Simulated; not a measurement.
## Moving the knobs of a GW run on SiO2 (I-42d)

Aim: change settings of a G0W0 run on SiO2 (I-42d) and see what moves.

Calculated with an electronic-structure code; G0W0 on LDA, plane waves, PAW; PAW set soft_1.

## (1) The starting structure

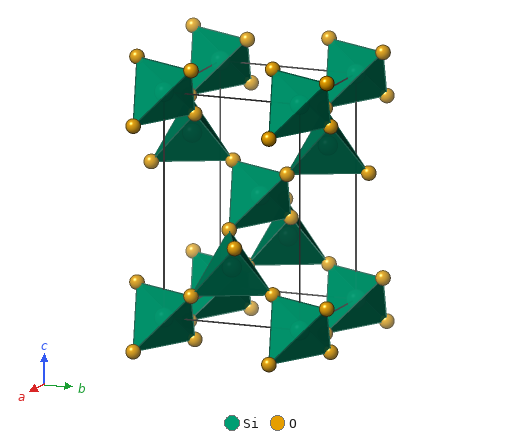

The starting structure, seen slightly off an axis (silicon teal, oxygen orange). This picture shows the conventional cell, with its axes. Some periodic images of atoms are drawn too.

The cell and positions come from the Crystallography Open Database and are kept as given unless a step says otherwise.

## (2) The base run: 4×4×4 mesh, 191 empty bands, screening to 100 eV, PAW set soft_1 files

G0W0 replaces the xc potential by the self-energy, built once from these orbitals. Only a window of levels is corrected, while the sums run over the empty bands that the input names. This step takes PAW set soft_1 files.

input.yaml

```yaml
crystal:
  lattice:
    - [-2.37405, 2.37405, 3.744]
    - [2.37405, -2.37405, 3.744]
    - [2.37405, 2.37405, -3.744]
  atoms:
    - { symbol: Si, position: [0.0, 0.0, 0.0] }
    - { symbol: Si, position: [0.75, 0.25, 0.5] }
    - { symbol: O, position: [0.99838, 0.625, 0.87338] }
    - { symbol: O, position: [0.375, 0.24838, 0.37338] }
    - { symbol: O, position: [0.75162, 0.125, 0.12662] }
    - { symbol: O, position: [0.875, 0.00162, 0.62662] }
kpoints:
  mp_grid: { grid: [4, 4, 4] }
hamiltonian:
  xc: lda
  pseudopotentials: { kind: paw, paw: { folder: soft_1 }, xc_functional: pbe }
scf:
  occupations: { method: fixed }
gw:
  n_empty_bands: 191
  ecut_chi: 100
  qp_bands: [v2, c2]
  qp_kpoints: band_edges
  screening: { model: contour_deformation }
```

Command:

```bash
$ dft run input.yaml --threads 3 --pin off --max-ram 92160MiB --backend cuda --events-out ev --progress --plain --runs-dir out --devices 1 --max-vram 13GiB
```

Numbers of over 12 decimals in the logs are rounded to 6 here.

Log:

```text
GPUs: using 1 of 1 available (devices: 1).
Engine: dft, x86_64-unknown-linux-gnu
Pseudopotentials: kind: paw
Pseudopotential: Si, paw, valence charge 4, recommended cutoff 420 eV (normal), soft_1/Si.paw
Pseudopotential: O, paw, valence charge 6, recommended cutoff 420 eV (normal), soft_1/O.paw
Functional definition: SPW92
  exchange = slater_x
  correlation = pw_c
device memory: the entry about to start is reckoned to put 0.7 GiB on a device that reports 74.2 GiB free (of which the cap on the GPU budget leaves the run 13.0 GiB)
GPU FFT provider: cuFFT
GPU libraries: cuBLAS 13.8.2, cuFFT 12.4.0, cuSOLVER 12.3.4
Crystal: 6 atoms, lattice volume = 84.406 Å³
Basis set: ecut = 420 eV, 1637 PW (Γ)
Bands: 22, of which v1, the nominal top of the filled ones, is band 16 counted from 1 (15 counted from 0)
Symmetry: 8 space group operations
Space group: I-42d (ITA 122), of the structure as read, at distance tolerance 4.4e-5 Å
k-points: 13 of 64 (time reversal used)
Non-local potential: Si, projectors of the file, l = 0: 2, l = 1: 2, l = 2: 1
Non-local potential: O, projectors of the file, l = 0: 2, l = 1: 2, l = 2: 1
PAW form: soft (Blöchl's): semilocal exchange-correlation on the pseudo side does not see the compensation charge
PAW frozen core: Si, regenerated for the run's functional, and the local potential with it (the file was generated under x = pbe(κ = 0.804, μ = 0.219515), c = pbe(β = 0.066725))
PAW frozen core: O, regenerated for the run's functional, and the local potential with it (the file was generated under x = pbe(κ = 0.804, μ = 0.219515), c = pbe(β = 0.066725))
PAW one-centre angular grid: Si, 110 points (default); XC on 64 Gauss nodes
PAW one-centre angular grid: O, 110 points (default); XC on 64 Gauss nodes
Initial density: superposition of atomic densities (chi_scale 0.1, normalization cell, long waves kept (reshape's long-wave potential 0.00 eV rms))
Initial wavefunctions: pseudopotential atomic-orbital guess
GPU buffer pool allocated for 46656 grid points (all kernels)
GPU transforms: local potential and band sums: pruned to the plane-wave sphere, on 36×36×36
Functional: x = slater, c = lda
SCF iter   1: F=—  HF=-3448.427922 eV  |F-HF|=—  |Δ(HF+E_count)|=         —  Δρ=1.17e-1  dr2=1.03e1  ethr=3.10e-3  ⟨swp⟩=4.9  Hψ=1438  notcnv=0  defer=46
preconditioner: auto → none  [insulator: Δε(μ)=7.286 eV  Ē_g=17.696 eV  n_scr=14 (ndim 8)  ℏωp=22.9 eV  f_vac=0.102  ε∞_Penn≈2.7]
SCF iter   2: F=—  HF=-3445.778812 eV  |F-HF|=—  |Δ(HF+E_count)|=    2.65e0  Δρ=6.33e-2  dr2=1.49e0  ethr=3.10e-3  ⟨swp⟩=3.8  Hψ=829  notcnv=0  defer=39
SCF iter   3: F=—  HF=-3445.360403 eV  |F-HF|=—  |Δ(HF+E_count)|=   4.18e-1  Δρ=1.87e-2  dr2=1.33e-1  ethr=3.10e-3  ⟨swp⟩=2.1  Hψ=584  notcnv=0  defer=34
[...]
NSCF: frozen V_eff on 1 k-points
SCF converged after 7 iterations
Free energy (F): -3445.348639 eV
Harris-Foulkes:  -3445.348639 eV  (|F-HF|=1.23e-9)
Internal energy: -3445.348639 eV  (E = F + TS)
E sigma→0 (E₀):  -3445.348639 eV
Fermi energy:    0.804150 eV
--- Per-component energies (eV) ---
  E_band       = -181.124916
  E_kinetic    = 771.679104
  E_local      = -2183.365623  (includes V_loc(G=0)·N_el)
  E_nonlocal   = 263.896679
  E_hartree    = 807.171050
  E_xc         = -394.814693
  E_vxc        = -459.939560  (∫ρ·V_xc dr)
  E_paw        = -1581.774653  (= ΣΔE_a)
  E_vpaw       = -187.743168  (= ΣTr[D̂ρ^β])
  E_aug_tail   = 0.003432  (compensation charges beyond the density's cutoff)
  E_ewald      = -1128.700283
  E_core_change = 0.556347  (= ΣΔE_core)
  E_smearing   = -0.000000  (= −TS)
  E_closure    = 0.000000  (closes the sum)
  Σ components = -3445.348639   (vs F -3445.348639, Δ=0.00e0)
--- Band table (eV; the first three rows and the last of 13) ---
  k-point 0: bands = [... 12 lower, -0.5178, -0.2292, 0.8042, 0.8042, 6.6258, 9.2616, 11.9000, 11.9000, ... 2 higher]
  k-point 1: bands = [... 12 lower, -0.4708, 0.0545, 0.7064, 0.7072, 7.9333, 10.1317, 10.7480, 11.3260, ... 2 higher]
  k-point 2: bands = [... 12 lower, 0.0643, 0.0643, 0.5736, 0.5736, 10.0506, 10.0506, 10.7465, 10.7465, ... 2 higher]
  k-point 12: bands = [... 12 lower, -0.6973, -0.6973, 0.7013, 0.7013, 9.5984, 9.5984, 10.2797, 10.2797, ... 2 higher]
--- G₀W₀: contour deformation, 5 samples at zero and on the imaginary axis and 2 off it, 64 q-points, 191 empty bands' worth ---
  eigenvalues of the whole cell's RPA ε∞ on this k-mesh (on a slab, of 1 + 4πα/V) = 2.2599, 2.2599, 2.3227; static W/v taken at q = 0 is 0.438517
  bands read: the sum over 207 bands ends inside a degenerate multiplet in 5 slots, whose members it reads at an even weight; the widest, k=0: bands 207 to 208 (counted from 1) at 1/2 each
  gw.qp_kpoints: band_edges: 13 of 13 stored k-points solved, in 1 pass; an edge of the gap read off the rows below is read off those points alone
    ik  band        ε_KS         Σx   Σc(E_QP)       V_xc       Z   E_QP_lin       E_QP  E_QP is
     0    15      0.8042   -26.3250     4.2725   -20.5052  0.8045    -0.7640    -0.7431  root
     0    16      0.8042   -26.3250     4.2725   -20.5052  0.8045    -0.7640    -0.7431  root
     0    17      6.6258    -7.1530    -3.2984   -11.9672  0.8690     8.1539     8.1416  root
     0    18      9.2616    -5.5926    -3.7897   -11.2359  0.8627    11.1368    11.1151  root
     1    15      0.7064   -26.3900     4.2781   -20.5709  0.8042    -0.8553    -0.8345  root
     1    16      0.7072   -26.3254     4.2916   -20.4783  0.8040    -0.8696    -0.8483  root
     1    17      7.9333    -8.0014    -3.3459   -13.0466  0.8607     9.6496     9.6326  root
     1    18     10.1317    -6.0131    -3.9499   -11.9395  0.8569    12.1350    12.1082  root
[...]
12    15      0.7013   -26.4405     4.2848   -20.6274  0.8040    -0.8476    -0.8271  root
    12    16      0.7013   -26.4405     4.2848   -20.6274  0.8040    -0.8476    -0.8271  root
    12    17      9.5984    -7.4238    -3.4744   -12.7362  0.8556    11.4590    11.4364  root
    12    18      9.5984    -7.4238    -3.4744   -12.7362  0.8556    11.4590    11.4364  root
```

Wall time 11 s (1 × NVIDIA H100 80GB HBM3 (shared by 6 runs) with 3 threads of AMD EPYC 7R13 (Zen 3), shared host); peak memory 1.2 GiB.

The column dr2 measures how far the density is from self-consistency, as an energy; F and HF (Harris–Foulkes) agree once it is small.

Numbers from this step:

| Quantity | Value |
| --- | --- |
| bands summed | 207 |
| RPA ε∞ on this mesh (eigenvalues) | 2.260, 2.260, 2.323 |
| plane waves in the screening matrix | 179 |
| q-points in the mesh | 64 |
| G0W0 gap on the mesh | 8.885 eV |
| k of the valence top | 0, 0, 0 |
| k of the conduction bottom | 0, 0, 0 |
| starting gap on the mesh | 5.822 eV |
| Z at the valence top | 0.8045 |
| Z at the conduction bottom | 0.8690 |
| least direct G0W0 gap on the computed points | 8.885 eV |

The gap on the mesh goes from 5.82 eV to 8.88 eV, a correction of +3.06 eV. Between the two edge states, bare exchange in place of the xc potential would open the gap by 10.63 eV, and correlation takes back 7.57 eV.

## (3) Variant: potentials

Other atomic data (norm-conserving) test the pseudisation: the cutoff goes from 420 to 1142.88 eV, with the same valence electrons.

This step: G0W0 on LDA, plane waves, norm-conserving pseudopotentials.

Changes to input.yaml since step 2:

```diff
@@ -16,3 +16,3 @@
   xc: lda
-  pseudopotentials: { kind: paw, paw: { folder: soft_1 }, xc_functional: pbe }
+  pseudopotentials: { kind: nc }
 scf:
```

Log:

```text
GPUs: using 1 of 1 available (devices: 1).
[...]
GPU FFT provider: cuFFT
GPU libraries: cuBLAS 13.8.2, cuFFT 12.4.0, cuSOLVER 12.3.4
Crystal: 6 atoms, lattice volume = 84.406 Å³
Basis set: ecut = 1142.878222 eV, 7409 PW (Γ)
Bands: 22, of which v1, the nominal top of the filled ones, is band 16 counted from 1 (15 counted from 0)
Symmetry: 8 space group operations
[...]
k-points: 13 of 64 (time reversal used)
[...]
GPU buffer pool allocated for 216000 grid points (all kernels)
[...]
SCF iter   1: F=—  HF=-2040.987008 eV  |F-HF|=—  |Δ(HF+E_count)|=         —  Δρ=1.24e-1  dr2=1.14e1  ethr=3.10e-3  ⟨swp⟩=5.0  Hψ=1472  notcnv=0  defer=44
[...]
SCF iter   7: F=-2037.315708 eV  HF=-2037.315708 eV  |F-HF|=4.71e-10  |Δ(HF+E_count)|=   1.57e-8  Δρ=1.76e-6  dr2=1.19e-9  ethr=3.13e-10  ⟨swp⟩=12.2  Hψ=1392  notcnv=0
SCF 1 converged in 7 iterations: F = -2037.315708 eV  dr2 = 1.19e-9
[...]
0    15      0.8145   -26.4012     4.2783   -20.5558  0.8047    -0.7740    -0.7525  root
     0    16      0.8145   -26.4012     4.2783   -20.5558  0.8047    -0.7740    -0.7525  root
     0    17      6.6751    -7.2079    -3.2956   -12.0297  0.8692     8.2138     8.2013  root
     0    18      9.2795    -5.5909    -3.7908   -11.2465  0.8631    11.1662    11.1443  root
     1    15      0.7138   -26.4617     4.2838   -20.6172  0.8044    -0.8681    -0.8468  root
     1    16      0.7162   -26.4008     4.2973   -20.5283  0.8042    -0.8808    -0.8590  root
     1    17      7.9717    -8.0513    -3.3461   -13.1060  0.8609     9.6974     9.6803  root
     1    18     10.1470    -6.0128    -3.9494   -11.9499  0.8573    12.1617    12.1347  root
[...]
12    15      0.7048   -26.5082     4.2904   -20.6687  0.8041    -0.8653    -0.8442  root
    12    16      0.7048   -26.5082     4.2904   -20.6687  0.8041    -0.8653    -0.8442  root
    12    17      9.6244    -7.4461    -3.4735   -12.7636  0.8559    11.4910    11.4683  root
    12    18      9.6244    -7.4461    -3.4735   -12.7636  0.8559    11.4910    11.4683  root
[key lines of the parts left out:]
SCF converged after 7 iterations
Free energy (F): -2037.315708 eV
Fermi energy:    0.814543 eV
```

The job ended after 25 s (1 × NVIDIA H100 80GB HBM3 (shared by 6 runs) with 3 threads; peak memory 1.5 GiB).

The G0W0 gap on the mesh is 8.954 eV.

Against the base:

```
setting            base          variant
  files  PAW set soft_1  norm-conserving
```

```
                                    quantity  variant   base
                    starting gap on the mesh    5.861  5.822
                        G0W0 gap on the mesh    8.954  8.885
least direct G0W0 gap on the computed points    8.954  8.885
                        Z at the valence top    0.805  0.804
                  Z at the conduction bottom    0.869  0.869
```

## (4) Variant: potentials

This step: G0W0 on LDA, plane waves, PAW.

Changes to input.yaml since step 3:

```diff
@@ -16,3 +16,3 @@
   xc: lda
-  pseudopotentials: { kind: nc }
+  pseudopotentials: { kind: paw, source: dft }
 scf:
```

Log:

```text
GPUs: using 1 of 1 available (devices: 1).
[...]
GPU FFT provider: cuFFT
GPU libraries: cuBLAS 13.8.2, cuFFT 12.4.0, cuSOLVER 12.3.4
Crystal: 6 atoms, lattice volume = 84.406 Å³
Basis set: ecut = 930 eV, 5431 PW (Γ)
Bands: 22, of which v1, the nominal top of the filled ones, is band 16 counted from 1 (15 counted from 0)
Symmetry: 8 space group operations
[...]
k-points: 13 of 64 (time reversal used)
[...]
GPU buffer pool allocated for 216000 grid points (all kernels)
[...]
SCF iter   1: F=—  HF=-3448.477342 eV  |F-HF|=—  |Δ(HF+E_count)|=         —  Δρ=1.20e-1  dr2=1.06e1  ethr=3.10e-3  ⟨swp⟩=6.2  Hψ=1545  notcnv=0  defer=36
[...]
SCF iter   6: F=-3445.227274 eV  HF=-3445.227274 eV  |F-HF|=8.59e-9  |Δ(HF+E_count)|=   2.23e-8  Δρ=2.24e-5  dr2=8.27e-8  ethr=3.13e-10  ⟨swp⟩=13.1  Hψ=1932  notcnv=0
SCF 1 converged in 6 iterations: F = -3445.227274 eV  dr2 = 8.27e-8
[...]
0    15      0.8217   -26.3279     4.2612   -20.5019  0.8045    -0.7645    -0.7431  root
     0    16      0.8217   -26.3279     4.2612   -20.5019  0.8045    -0.7645    -0.7431  root
     0    17      6.6473    -7.1429    -3.2985   -11.9548  0.8691     8.1729     8.1606  root
     0    18      9.2731    -5.4586    -3.8095   -11.1421  0.8625    11.1692    11.1470  root
     1    15      0.7233   -26.3815     4.2661   -20.5603  0.8042    -0.8530    -0.8318  root
     1    16      0.7243   -26.3203     4.2801   -20.4697  0.8041    -0.8679    -0.8461  root
     1    17      7.9549    -7.9881    -3.3489   -13.0325  0.8607     9.6673     9.6504  root
     1    18     10.1440    -5.8633    -3.9727   -11.8359  0.8567    12.1714    12.1439  root
[...]
12    15      0.7183   -26.4219     4.2726   -20.6091  0.8040    -0.8426    -0.8218  root
    12    16      0.7183   -26.4219     4.2726   -20.6091  0.8040    -0.8426    -0.8218  root
    12    17      9.6193    -7.3817    -3.4819   -12.7007  0.8556    11.4790    11.4564  root
    12    18      9.6193    -7.3817    -3.4819   -12.7007  0.8556    11.4790    11.4564  root
[key lines of the parts left out:]
SCF converged after 6 iterations
Free energy (F): -3445.227274 eV
Fermi energy:    0.821697 eV
```

Run time: 37 s. Hardware: 1 × NVIDIA H100 80GB HBM3 (shared by 6 runs) with 3 threads; peak memory 1.4 GiB.

The G0W0 gap on the mesh is 8.904 eV.

Against the base:

```
setting            base   variant
  files  PAW set soft_1  hard PAW
```

```
                                    quantity  variant   base
                    starting gap on the mesh    5.826  5.822
                        G0W0 gap on the mesh    8.904  8.885
least direct G0W0 gap on the computed points    8.904  8.885
                        Z at the valence top    0.805  0.804
                  Z at the conduction bottom    0.869  0.869
```

## (5) Variant: frequency model

A plasmon pole stands in for the full frequency dependence of the screening; this run shows what that costs in accuracy.

This step: G0W0 on LDA, plane waves, PAW; PAW set soft_1.

Changes to input.yaml since step 4:

```diff
@@ -16,3 +16,3 @@
   xc: lda
-  pseudopotentials: { kind: paw, source: dft }
+  pseudopotentials: { kind: paw, paw: { folder: soft_1 }, xc_functional: pbe }
 scf:
@@ -24,2 +24,2 @@
   qp_kpoints: band_edges
-  screening: { model: contour_deformation }
+  screening: { model: godby_needs }
```

Log:

```text
GPUs: using 1 of 1 available (devices: 1).
[...]
GPU FFT provider: cuFFT
GPU libraries: cuBLAS 13.8.2, cuFFT 12.4.0, cuSOLVER 12.3.4
Crystal: 6 atoms, lattice volume = 84.406 Å³
Basis set: ecut = 420 eV, 1637 PW (Γ)
Bands: 22, of which v1, the nominal top of the filled ones, is band 16 counted from 1 (15 counted from 0)
Symmetry: 8 space group operations
[...]
k-points: 13 of 64 (time reversal used)
[...]
GPU buffer pool allocated for 46656 grid points (all kernels)
[...]
SCF iter   1: F=—  HF=-3448.427922 eV  |F-HF|=—  |Δ(HF+E_count)|=         —  Δρ=1.17e-1  dr2=1.03e1  ethr=3.10e-3  ⟨swp⟩=4.9  Hψ=1438  notcnv=0  defer=46
[...]
SCF iter   7: F=-3445.348639 eV  HF=-3445.348639 eV  |F-HF|=1.23e-9  |Δ(HF+E_count)|=   1.99e-8  Δρ=2.25e-6  dr2=2.59e-9  ethr=3.13e-10  ⟨swp⟩=11.5  Hψ=1470  notcnv=0
SCF 1 converged in 7 iterations: F = -3445.348639 eV  dr2 = 2.59e-9
[...]
0    15      0.8042   -26.3250     4.2995   -20.5052  0.8121    -0.7297    -0.7161  root
     0    16      0.8042   -26.3250     4.2995   -20.5052  0.8121    -0.7297    -0.7161  root
     0    17      6.6258    -7.1530    -3.2852   -11.9672  0.8721     8.1640     8.1548  root
     0    18      9.2616    -5.5926    -3.7548   -11.2359  0.8673    11.1656    11.1500  root
     1    15      0.7064   -26.3900     4.3056   -20.5709  0.8118    -0.8206    -0.8071  root
     1    16      0.7072   -26.3254     4.3179   -20.4783  0.8118    -0.8358    -0.8220  root
     1    17      7.9333    -8.0014    -3.3245   -13.0466  0.8648     9.6662     9.6539  root
     1    18     10.1317    -6.0131    -3.9072   -11.9395  0.8626    12.1696    12.1508  root
[...]
12    15      0.7013   -26.4405     4.3127   -20.6274  0.8117    -0.8125    -0.7992  root
    12    16      0.7013   -26.4405     4.3127   -20.6274  0.8117    -0.8125    -0.7992  root
    12    17      9.5984    -7.4238    -3.4416   -12.7362  0.8613    11.4849    11.4692  root
    12    18      9.5984    -7.4238    -3.4416   -12.7362  0.8613    11.4849    11.4692  root
[key lines of the parts left out:]
SCF converged after 7 iterations
Free energy (F): -3445.348639 eV
Fermi energy:    0.804150 eV
```

It took 15 s on 1 × NVIDIA H100 80GB HBM3 (shared by 6 runs) with 3 threads; peak memory 1.3 GiB.

The G0W0 gap on the mesh is 8.871 eV.

Against the base:

```
        setting                 base       variant
frequency model  contour deformation  plasmon pole
```

```
                                    quantity  variant   base
                    starting gap on the mesh    5.822  5.822
                        G0W0 gap on the mesh    8.871  8.885
least direct G0W0 gap on the computed points    8.871  8.885
                        Z at the valence top    0.812  0.804
                  Z at the conduction bottom    0.872  0.869
```

## (6) Summary of results

| Property | Result |
| --- | --- |
| base | 8.88 eV, 11 s |
| potentials | 8.95 eV, 25 s |
| potentials | 8.90 eV, 37 s |
| frequency model | 8.87 eV, 15 s |

In words: Potentials: the gap moves by +0.07 eV and the time by a factor of 2.3 (the plane-wave cutoff goes from 420 to 1142.88 eV). Potentials: the gap moves by +0.02 eV and the time by a factor of 3.4 (the plane-wave cutoff goes from 420 to 930 eV). Frequency model: the gap moves by −0.01 eV. All runs here use a coarse mesh and modest cutoffs; they test settings and are not final values.

[Paths, hosts, dates, memory and timing lines, banners, echoed tables and standing remarks are left out of the program output.]

[Logs are printed without paths, hosts, clocks, repeated set-up lines and the standing remarks that a program may print on its own settings, such as how far it seeks lower states.]

[Runs of the session that timed out or met a known fault of the program may be left out.]

[Cells called generated may have been cut or substituted from an entry of the Crystallography Open Database or the Materials Project.]

[Hosts, paths, dates, database ids (printed as entryN), source tags and the programs' standing remarks are cut or masked in the printed files.]
